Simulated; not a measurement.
# BClH₅NSi₂: one molecule under many settings, part 2 of 2

Gaussian basis; the settings change from run to run. The steps go on from the part before.

## 6. B97M-V/aug-pcseg-2

This run has density fitting with def2-universal-jkfit.

File in.yaml:

```yaml
crystal:
  periodic: [false, false, false]
  atoms:
    - {symbol: B, position_ang: [-0.809861, 1.210494, 0.959766]}
    - {symbol: N, position_ang: [-0.135301, 0.225311, 0.215612]}
    - {symbol: Si, position_ang: [0.232219, -1.510210, 0.271465]}
    - {symbol: Si, position_ang: [0.846286, 0.028939, -1.213529]}
    - {symbol: Cl, position_ang: [-0.103192, 0.311546, -3.003322]}
    - {symbol: H, position_ang: [-0.834846, 2.341002, 0.560062]}
    - {symbol: H, position_ang: [-1.348905, 0.909444, 1.988787]}
    - {symbol: H, position_ang: [-0.926708, -2.408578, 0.053849]}
    - {symbol: H, position_ang: [1.055394, -1.957371, 1.421912]}
    - {symbol: H, position_ang: [2.108015, 0.798324, -1.251603]}
basis:
  gaussian: {orbitals: aug-pcseg-2, fitting: {mean_field: def2-universal-jkfit}}
hamiltonian: {xc: {name: B97M-V}}
output: {forces: true}
```

Started as:

```
dft run in.yaml --threads 4 --pin off --events-out ev --progress --plain --max-ram 10444MiB
```

What it wrote, shortened:

```text
Functional definition: B97M-V
  name "B97M-V"
  cite "Mardirossian & Head-Gordon, J. Chem. Phys. 142, 074111 (2015) doi:10.1063/1.4907719"
  cite "Becke, J. Chem. Phys. 107, 8554 (1997) doi:10.1063/1.475007"
  cite "Vydrov & Van Voorhis, J. Chem. Phys. 133, 244103 (2010) doi:10.1063/1.3521275"
  # Of w^i u^j: cxij and so on, Table III.
[...]
  gx(w, u) = cx00 + cx01*u + cx02*u^2 + (cx10 + cx11*u)*w
  gss(w, u) = css00 + css02*u^2 + css10*w + (css32*w^3 + css42*w^4)*u^2
  gos(w, u) = cos00 + cos01*u + cos03*u^3 + cos10*w + cos32*w^3*u^2
[...]
      + integral(e_c_pw_mod_opposite_spin*gos(b97_w_opposite, b97_u_opposite)) + vv10(b, c)
626 factors; integrals over basis functions are off by at most 1.2e0 eV
[...]
mean field -30522.10337334 eV, -1121.6666103457 hartree, gradient 5.6e-5 eV, S^2 0.000000; 0 other end points of the search recorded, 0 dependent functions left out
[...]
Atom 0 at    -0.809861     1.210494     0.959766 Å, force     0.009232    -0.018528    -0.010334 eV/Å
Atom 1 at    -0.135301     0.225311     0.215612 Å, force    -0.000143     0.006602    -0.008366 eV/Å
Atom 2 at     0.232219    -1.510210     0.271465 Å, force     0.026653     0.075830    -0.032965 eV/Å
Atom 3 at     0.846286     0.028939    -1.213529 Å, force    -0.039091    -0.002057     0.036028 eV/Å
Atom 4 at    -0.103192     0.311546    -3.003322 Å, force     0.034687     0.000335     0.069798 eV/Å
Atom 5 at    -0.834846     2.341002     0.560062 Å, force    -0.004888    -0.129048     0.064673 eV/Å
Atom 6 at    -1.348905     0.909444     1.988787 Å, force     0.056019     0.054199    -0.119279 eV/Å
Atom 7 at    -0.926708    -2.408578     0.053849 Å, force     0.057899     0.042021     0.037268 eV/Å
Atom 8 at     1.055394    -1.957371     1.421912 Å, force    -0.066481     0.011394    -0.046724 eV/Å
Atom 9 at     2.108015     0.798324    -1.251603 Å, force    -0.073888    -0.040749     0.009902 eV/Å
Dipole moment:     0.201215    -0.241043     0.068095 e Å
```

Run time: 16 s. Hardware: 4 threads of Arm Neoverse V1, shared host; peak memory 0.75 GiB.

Largest force 0.144 eV/Å, dipole 1.54 D.

## 7. RPBE/x2c-TZVPPall

in.yaml: that of step 6 with these lines changed.

```diff
@@ -14,4 +14,4 @@
 basis:
-  gaussian: {orbitals: aug-pcseg-2, fitting: {mean_field: def2-universal-jkfit}}
-hamiltonian: {xc: {name: B97M-V}}
+  gaussian: {orbitals: x2c-TZVPPall}
+hamiltonian: {xc: {name: RPBE}}
 output: {forces: true}
```

The command is unchanged.

What it wrote, shortened:

```text
Functional definition: RPBE
  name "RPBE"
  cite "Hammer, Hansen & Nørskov, Phys. Rev. B 59, 7413 (1999) doi:10.1103/PhysRevB.59.7413"
  cite "Perdew, Burke & Ernzerhof, Phys. Rev. Lett. 77, 3865 (1996) doi:10.1103/PhysRevLett.77.3865"
[...]
1521 factors; their error is unknown
[...]
mean field -30599.51333654 eV, -1124.5113740227 hartree, gradient 1.9e-5 eV, S^2 0.000000; 0 other end points of the search recorded, 0 dependent functions left out
[...]
reference -30599.51338577 eV, -1124.5113758320 hartree; 31, 31 occupied and 227, 227 virtual orbitals, 1521 factors
Total energy: -30599.51338577 eV, -1124.5113758320 hartree
Relativity: scalar
Atom 0 at    -0.809861     1.210494     0.959766 Å, force    -0.200952     0.290017     0.232118 eV/Å
Atom 1 at    -0.135301     0.225311     0.215612 Å, force    -0.165645     0.216917     0.190602 eV/Å
Atom 2 at     0.232219    -1.510210     0.271465 Å, force     0.120936    -0.550418     0.066140 eV/Å
Atom 3 at     0.846286     0.028939    -1.213529 Å, force     0.413512    -0.067252    -0.301185 eV/Å
Atom 4 at    -0.103192     0.311546    -3.003322 Å, force    -0.211217     0.074746    -0.462022 eV/Å
Atom 5 at    -0.834846     2.341002     0.560062 Å, force    -0.009349     0.166119    -0.050794 eV/Å
Atom 6 at    -1.348905     0.909444     1.988787 Å, force    -0.081147    -0.034520     0.151882 eV/Å
Atom 7 at    -0.926708    -2.408578     0.053849 Å, force    -0.169230    -0.137490    -0.017626 eV/Å
Atom 8 at     1.055394    -1.957371     1.421912 Å, force     0.104783    -0.077116     0.179346 eV/Å
Atom 9 at     2.108015     0.798324    -1.251603 Å, force     0.198309     0.118997     0.011540 eV/Å
Dipole moment:     0.197753    -0.239153     0.054218 e Å
```

Run time: 3.1 s. Hardware: 4 threads of Arm Neoverse V1, shared host.

Largest force 0.567 eV/Å, dipole 1.51 D.

## 8. BLYP/def2-mTZVPP

Options: multiplicity 3, restricted open-shell orbitals, a grid of angular degree 23, D3(BJ) dispersion.

in.yaml: that of step 7 with these lines changed.

```diff
@@ -14,4 +14,4 @@
 basis:
-  gaussian: {orbitals: x2c-TZVPPall}
-hamiltonian: {xc: {name: RPBE}}
-output: {forces: true}
+  gaussian: {orbitals: def2-mTZVPP, final_grid: {core_spheres: 8, valence_spheres: 7, degree: 23}}
+magnetization: {spin_polarized: false, initial_magnetization: 2}
+hamiltonian: {xc: {name: BLYP}, dispersion: d3bj}
```

Same command.

What it wrote, shortened:

```text
Functional definition: BLYP
  name "BLYP"
  cite "Becke, Phys. Rev. A 38, 3098 (1988) doi:10.1103/PhysRevA.38.3098"
  cite "Lee, Yang & Parr, Phys. Rev. B 37, 785 (1988) doi:10.1103/PhysRevB.37.785"
[...]
1368 factors; their error is unknown
[...]
mean field -30523.15531312 eV, -1121.7052684195 hartree, gradient 1.3e-5 eV, S^2 2.000000; 9 other end points of the search recorded, 0 dependent functions left out
reference -30523.15574145 eV, -1121.7052841603 hartree; 32, 30 occupied and 117, 119 virtual orbitals, 1368 factors
Total energy: -30523.77315530 eV, -1121.7279737006 hartree
```

Run time: 9 s. Hardware: 4 threads of Arm Neoverse V1, shared host.

## 9. B2GP-PLYP/aug-cc-pVDZ

in.yaml: that of step 8 with these lines changed.

```diff
@@ -14,4 +14,4 @@
 basis:
-  gaussian: {orbitals: def2-mTZVPP, final_grid: {core_spheres: 8, valence_spheres: 7, degree: 23}}
-magnetization: {spin_polarized: false, initial_magnetization: 2}
-hamiltonian: {xc: {name: BLYP}, dispersion: d3bj}
+  gaussian: {orbitals: aug-cc-pVDZ}
+hamiltonian: {xc: {name: B2GP-PLYP}}
+output: {forces: true}
```

Same command.

What it wrote, shortened:

```text
Functional definition: B2GP-PLYP
  name "B2GP-PLYP"
  cite "Karton, Tarnopolsky, Lamère, Schatz & Martin, J. Phys. Chem. A 112, 12868 (2008) doi:10.1021/jp801805p"
  cite "Becke, Phys. Rev. A 38, 3098 (1988) doi:10.1103/PhysRevA.38.3098"
  cite "Lee, Yang & Parr, Phys. Rev. B 37, 785 (1988) doi:10.1103/PhysRevB.37.785"
[...]
1701 factors; integrals over basis functions are off by at most 6.0e-4 eV
[...]
mean field -30503.26515347 eV, -1120.9743185343 hartree, gradient 4.5e-6 eV, S^2 0.000000; 0 other end points of the search recorded, 0 dependent functions left out
17 core orbitals not correlated: weight in the atoms' cores, before any rotation towards them, 1.000 or more for the frozen orbitals, at most 0.000 for the correlated occupied ones
reference -30503.26533890 eV, -1120.9743253487 hartree; 14, 14 occupied and 141, 141 virtual orbitals, 1701 factors
[...]
Atom 0 at    -0.809861     1.210494     0.959766 Å, force    -0.167610     0.256989     0.190373 eV/Å
Atom 1 at    -0.135301     0.225311     0.215612 Å, force    -0.470092     0.622387     0.474875 eV/Å
Atom 2 at     0.232219    -1.510210     0.271465 Å, force     0.080854    -1.046364     0.251630 eV/Å
Atom 3 at     0.846286     0.028939    -1.213529 Å, force     0.909304     0.034782    -0.265088 eV/Å
Atom 4 at    -0.103192     0.311546    -3.003322 Å, force    -0.351475     0.098564    -0.685122 eV/Å
Atom 5 at    -0.834846     2.341002     0.560062 Å, force    -0.005012     0.066110    -0.017255 eV/Å
Atom 6 at    -1.348905     0.909444     1.988787 Å, force    -0.032895    -0.012343     0.057793 eV/Å
Atom 7 at    -0.926708    -2.408578     0.053849 Å, force    -0.029057    -0.022071    -0.020160 eV/Å
Atom 8 at     1.055394    -1.957371     1.421912 Å, force     0.032136    -0.007979     0.022240 eV/Å
Atom 9 at     2.108015     0.798324    -1.251603 Å, force     0.033847     0.009924    -0.009286 eV/Å
Dipole moment:     0.227499    -0.263874     0.122116 e Å
```

Wall time 12 s (4 threads of Arm Neoverse V1, shared host); peak memory 0.67 GiB.

Largest force 1.079 eV/Å, dipole 1.77 D.

## 10. wB97M-V/def2-SVP

Set apart from the defaults: unrestricted orbitals, density fitting with cc-pVTZ-jkfit, a point charge of 2.00 e beside it.

in.yaml: that of step 9 with these lines changed.

```diff
@@ -14,4 +14,4 @@
 basis:
-  gaussian: {orbitals: aug-cc-pVDZ}
-hamiltonian: {xc: {name: B2GP-PLYP}}
-output: {forces: true}
+  gaussian: {orbitals: def2-SVP, fitting: {mean_field: cc-pVTZ-jkfit}, point_charges: [{charge: 2.00, position_ang: [5.176, 0.496, 0.561]}]}
+magnetization: {spin_polarized: true, initial_magnetization: 0}
+hamiltonian: {xc: {name: wB97M-V}}
```

Launched as before.

What it wrote, shortened:

```text
Functional definition: wB97M-V
  name "wB97M-V"
  cite "Mardirossian & Head-Gordon, J. Chem. Phys. 144, 214110 (2016) doi:10.1063/1.4952647"
  cite "Becke, J. Chem. Phys. 107, 8554 (1997) doi:10.1063/1.475007"
  cite "Vydrov & Van Voorhis, J. Chem. Phys. 133, 244103 (2010) doi:10.1063/1.3521275"
  # Of w^i u^j: cxij and so on, Table III.
[...]
  gx(w, u) = 1 - cx + cx01*u + cx10*w
  gss(w, u) = css00 + css04*u^4 + css10*w + css20*w^2 + css43*w^4*u^3
  gos(w, u) = cos00 + cos10*w + (cos20 + cos21*u)*w^2 + (cos60 + cos61*u)*w^6
[...]
      + integral(e_c_pw_mod_opposite_spin*gos(b97_w_opposite, b97_u_opposite)) + vv10(b, c)
671 factors; integrals over basis functions are off by at most 1.1e-1 eV
671 factors; integrals over basis functions are off by at most 6.4e-7 eV
[...]
mean field -30514.09480692 eV, -1121.3723009580 hartree, gradient 1.7e-5 eV, S^2 0.000000; 0 other end points of the search recorded, 0 dependent functions left out
reference -30514.09485331 eV, -1121.3723026627 hartree; 31, 31 occupied and 76, 76 virtual orbitals, 671 factors
Total energy: -30514.09485331 eV, -1121.3723026627 hartree
```

It took 7 s on 4 threads of Arm Neoverse V1, shared host; peak memory 0.59 GiB.

⟨S²⟩ 0.000.

## 11. All runs side by side

```
                level  charge  multiplicity               geometry  functions  energy (eV)   time
CAM-B3LYP/aug-cc-pVTZ       0             1                 shaken        357   -30529.067   15 s
      B3LYP/def2-SVPD       0             3                relaxed        155   -30514.808   11 s
 PBE-QIDH/aug-cc-pVDZ       0             1                relaxed        172   -30505.545    5 s
  revPBE/ANO-RCC-VTZP       0             1                 shaken        232   -30594.393  6.5 s
   B97M-V/aug-pcseg-2       0             1                relaxed        357   -30522.103   16 s
    RPBE/x2c-TZVPPall       0             1                relaxed        258   -30599.513  3.1 s
     BLYP/def2-mTZVPP       0             3                relaxed        149   -30523.773    9 s
B2GP-PLYP/aug-cc-pVDZ       0             1                relaxed        172   -30510.157   12 s
     wB97M-V/def2-SVP       0             1  relaxed, point charge        107   -30514.095    7 s
```

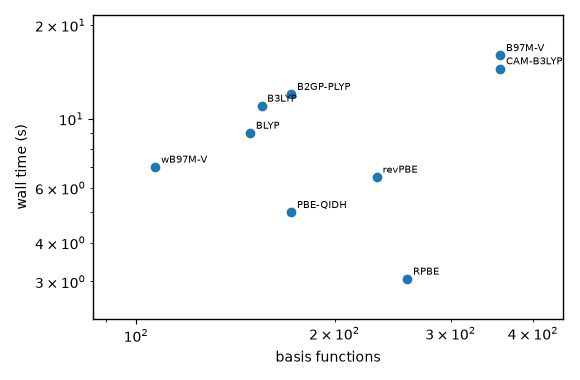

Wall time against the number of basis functions (shared host).

## 12. What came out

The summary covers parts 1 to 2.

| quantity | value |
| --- | --- |
| runs | 9 |
| quickest | RPBE/x2c-TZVPPall, 3.1 s |
| slowest | B97M-V/aug-pcseg-2, 16 s |
| spread of total energies, same state and geometry | 94.0 eV |
| dipole, same state and geometry | 1.51 to 1.77 D |

Run time spans a factor of 5, from RPBE/x2c-TZVPPall to B97M-V/aug-pcseg-2. The jobs differ in tasks and options as well as level. Total energies at one charge and spin differ by 94 eV between levels, so only differences within one level mean anything. Some of these runs are scalar-relativistic and others not, which shifts the totals of all-electron atoms past neon by eV; core potentials, where a basis has them, take the core out of the total altogether. At the PBE0-D4/def2-TZVP geometry and in the same state, runs without warnings or point charges leave forces up to 1.08 eV/Å (B2GP-PLYP/aug-cc-pVDZ), against 9.2 eV/Å where the atoms were moved. At that geometry and state the dipole changes by 17 % between the lowest and highest value.
